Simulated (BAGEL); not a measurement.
# HF/def2-SVP (density fitting with cc-pvqz-jkfit) run of C2H6OS (SMILES CS(C)=O)

What is the vertical ionisation energy of C2H6OS at HF/def2-SVP (density fitting with cc-pvqz-jkfit)? 

Program for the calculation: BAGEL 1.2.2.

**Experimental background.**

From NIST CCCBDB, for the gas: dipole moment 3.96 D.

How close the calculation comes is told below.

### Step 1. The molecule

The species is C2H6OS (10 atoms), meant as a singlet with charge 0. SMILES: `CS(C)=O`. The shape is that of a PBE0-D4/def2-TZVP optimisation.

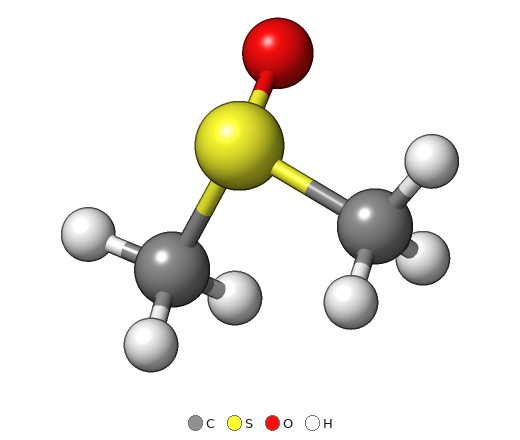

The structure, seen from a chosen angle (carbon grey, sulfur yellow, oxygen red, hydrogen white).

### Step 2. The energy at HF/def2-SVP (density fitting with cc-pvqz-jkfit)

input.json reads:

```json
{ "bagel": [

{
  "title": "molecule",
  "basis": "svp",
  "df_basis": "cc-pvqz-jkfit",
  "angstrom": true,
  "geometry": [
    { "atom": "C", "xyz": [   -0.538550,    1.024850,   -0.710330 ] },
    { "atom": "S", "xyz": [    0.372860,   -0.522470,   -0.813650 ] },
    { "atom": "C", "xyz": [    0.684560,   -0.688070,    0.950140 ] },
    { "atom": "O", "xyz": [   -0.608280,   -1.572080,   -1.173760 ] },
    { "atom": "H", "xyz": [   -0.871540,    1.260960,   -1.720890 ] },
    { "atom": "H", "xyz": [   -1.402420,    0.887630,   -0.057570 ] },
    { "atom": "H", "xyz": [    0.113550,    1.818420,   -0.341200 ] },
    { "atom": "H", "xyz": [   -0.268360,   -0.698370,    1.482150 ] },
    { "atom": "H", "xyz": [    1.320930,    0.128790,    1.295130 ] },
    { "atom": "H", "xyz": [    1.197260,   -1.639630,    1.089980 ] }
  ]
},
{ "title": "hf" },
{ "title": "print", "file": "orbitals.molden", "orbitals": true }

]}
```

On the command line:

```sh
BAGEL_NUM_THREADS=1 BAGEL input.json > input.out
```

Standard output:

```text
* using 1 threads per process

  ===============================================================
  ===============================================================

  *** Geometry ***

  { "atom" : "C", "xyz" : [     -1.017712,      1.936686,     -1.342329 ] },
  { "atom" : "S", "xyz" : [      0.704603,     -0.987325,     -1.537576 ] },
  { "atom" : "C", "xyz" : [      1.293631,     -1.300264,      1.795504 ] },
  { "atom" : "O", "xyz" : [     -1.149483,     -2.970801,     -2.218085 ] },
  { "atom" : "H", "xyz" : [     -1.646972,      2.382869,     -3.252011 ] },
  { "atom" : "H", "xyz" : [     -2.650190,      1.677378,     -0.108792 ] },
  { "atom" : "H", "xyz" : [      0.214578,      3.436316,     -0.644775 ] },
  { "atom" : "H", "xyz" : [     -0.507127,     -1.319728,      2.800858 ] },
  { "atom" : "H", "xyz" : [      2.496196,      0.243378,      2.447441 ] },
  { "atom" : "H", "xyz" : [      2.262494,     -3.098452,      2.059764 ] },

  Number of auxiliary basis functions:      772

  Since a DF basis is specified, we compute 2- and 3-index integrals:
    o Being stored without compression. Storage requirement is 0.050 GB

  Number of basis functions:       90
  Number of electrons      :       42

    * METHOD: MOLECULE                             0.58

  *** RHF ***

  === Nuclear Repulsion ===
   185.0606261889

      * DIIS with orbital gradients will be used.

  === RHF iteration (svp) ===
      0       -551.07121543          0.01802217           0.12
      1       -551.20503047          0.01232486           0.13
      2       -551.29992954          0.00222737           0.13
      3       -551.30322283          0.00074090           0.12
      4       -551.30362521          0.00009790           0.11
      5       -551.30363902          0.00003001           0.11
      6       -551.30364093          0.00001150           0.11
      7       -551.30364123          0.00000346           0.13
      8       -551.30364126          0.00000166           0.13
      9       -551.30364126          0.00000064           0.12
     10       -551.30364126          0.00000023           0.12
     11       -551.30364126          0.00000010           0.11
     12       -551.30364126          0.00000003           0.12
     13       -551.30364126          0.00000001           0.13
     14       -551.30364126          0.00000000           0.13
    * SCF iteration converged.

    * Permanent dipole moment:
           (   -0.695984,    -1.399759,    -0.931358) a.u.

    * METHOD: HF                                   2.02

    * METHOD: PRINT                                0.01

  ===============================================================
```

Run time: 2.8 s. Hardware: 1 thread of Arm Neoverse V2, shared host; peak memory 0.17 GiB.

### Step 3. The doublet cation, same level

calc.json reads:

```json
{ "bagel": [

{
  "title": "molecule",
  "basis": "svp",
  "df_basis": "cc-pvqz-jkfit",
  "angstrom": "true",
  "geometry": [
    { "atom": "C", "xyz": [      -0.538550,       1.024850,      -0.710330 ] },
    { "atom": "S", "xyz": [       0.372860,      -0.522470,      -0.813650 ] },
    { "atom": "C", "xyz": [       0.684560,      -0.688070,       0.950140 ] },
    { "atom": "O", "xyz": [      -0.608280,      -1.572080,      -1.173760 ] },
    { "atom": "H", "xyz": [      -0.871540,       1.260960,      -1.720890 ] },
    { "atom": "H", "xyz": [      -1.402420,       0.887630,      -0.057570 ] },
    { "atom": "H", "xyz": [       0.113550,       1.818420,      -0.341200 ] },
    { "atom": "H", "xyz": [      -0.268360,      -0.698370,       1.482150 ] },
    { "atom": "H", "xyz": [       1.320930,       0.128790,       1.295130 ] },
    { "atom": "H", "xyz": [       1.197260,      -1.639630,       1.089980 ] }
  ]
},

{
  "title": "uhf",
  "charge": 1,
  "nopen": 1
},

{
  "title": "print",
  "file": "orbitals.molden",
  "orbitals": "true"
}

]}
```

On the command line:

```sh
BAGEL_NUM_THREADS=1 BAGEL calc.json > calc.out
```

Standard output:

```text
* using 1 threads per process

  ===============================================================
  ===============================================================

  *** Geometry ***

  { "atom" : "C", "xyz" : [     -1.017712,      1.936686,     -1.342329 ] },
  { "atom" : "S", "xyz" : [      0.704603,     -0.987325,     -1.537576 ] },
  { "atom" : "C", "xyz" : [      1.293631,     -1.300264,      1.795504 ] },
  { "atom" : "O", "xyz" : [     -1.149483,     -2.970801,     -2.218085 ] },
  { "atom" : "H", "xyz" : [     -1.646972,      2.382869,     -3.252011 ] },
  { "atom" : "H", "xyz" : [     -2.650190,      1.677378,     -0.108792 ] },
  { "atom" : "H", "xyz" : [      0.214578,      3.436316,     -0.644775 ] },
  { "atom" : "H", "xyz" : [     -0.507127,     -1.319728,      2.800858 ] },
  { "atom" : "H", "xyz" : [      2.496196,      0.243378,      2.447441 ] },
  { "atom" : "H", "xyz" : [      2.262494,     -3.098452,      2.059764 ] },

  Number of auxiliary basis functions:      772

  Since a DF basis is specified, we compute 2- and 3-index integrals:
    o Being stored without compression. Storage requirement is 0.050 GB

  Number of basis functions:       90
  Number of electrons      :       42

    * METHOD: MOLECULE                             0.59

  *** Open-shell HF ***

  === Nuclear Repulsion ===
   185.0606261889

      * DIIS with orbital gradients will be used.

  === UHF iteration (svp) ===
      0       -550.72063106          0.03773652           0.25
      1       -550.84256871          0.03107865           0.25
      2       -550.89336690          0.02498820           0.23
      3       -551.00471793          0.00277893           0.25
      4       -551.01171671          0.00197650           0.25
      5       -551.01697182          0.00162254           0.23
      6       -551.02355710          0.00060406           0.25
      7       -551.02434094          0.00028538           0.25
      8       -551.02450496          0.00018492           0.24
      9       -551.02457668          0.00013365           0.24
     10       -551.02461799          0.00010710           0.25
     11       -551.02463862          0.00003935           0.25
     12       -551.02464259          0.00001689           0.25
     13       -551.02464322          0.00000617           0.25
     14       -551.02464336          0.00000268           0.25
     15       -551.02464340          0.00000115           0.25
     16       -551.02464341          0.00000059           0.23
     17       -551.02464341          0.00000038           0.23
     18       -551.02464341          0.00000016           0.23
     19       -551.02464341          0.00000008           0.23
     20       -551.02464341          0.00000003           0.23
     21       -551.02464341          0.00000001           0.23
     22       -551.02464341          0.00000001           0.23
    * SCF iteration converged.

    * S^2 (UHF) is 0.7695

    * Permanent dipole moment:
           (   -0.353077,    -0.890066,    -0.658144) a.u.

    * METHOD: UHF                                  5.78

    * METHOD: PRINT                                0.01

  ===============================================================
```

It took 6.6 s on 1 thread of Arm Neoverse V2, shared host; peak memory 0.17 GiB.

### Step 4. Summary of results

Level: HF/def2-SVP (density fitting with cc-pvqz-jkfit).

```
                                          quantity          value
                      singlet C2H6OS: total energy  -551.30364 Eh
                     singlet C2H6OS: dipole moment         4.63 D
                       singlet C2H6OS: HOMO energy       -9.81 eV
                       singlet C2H6OS: LUMO energy        4.41 eV
                     singlet C2H6OS: HOMO–LUMO gap       14.22 eV
                      doublet cation: total energy  -551.02464 Eh
                              doublet cation: ⟨S²⟩          0.769
vertical ionisation energy (to the doublet cation)       7.592 eV
```

**Reading.** The vertical ionisation energy comes to 7.59 eV (733 kJ/mol). −ε(HOMO) before ionisation, 9.81 eV, is 2.22 eV above this ionisation energy. At HF/def2-SVP: The measured dipole moment is 3.96 D (NIST CCCBDB); the computed value is 0.67 D (17 %) too high.
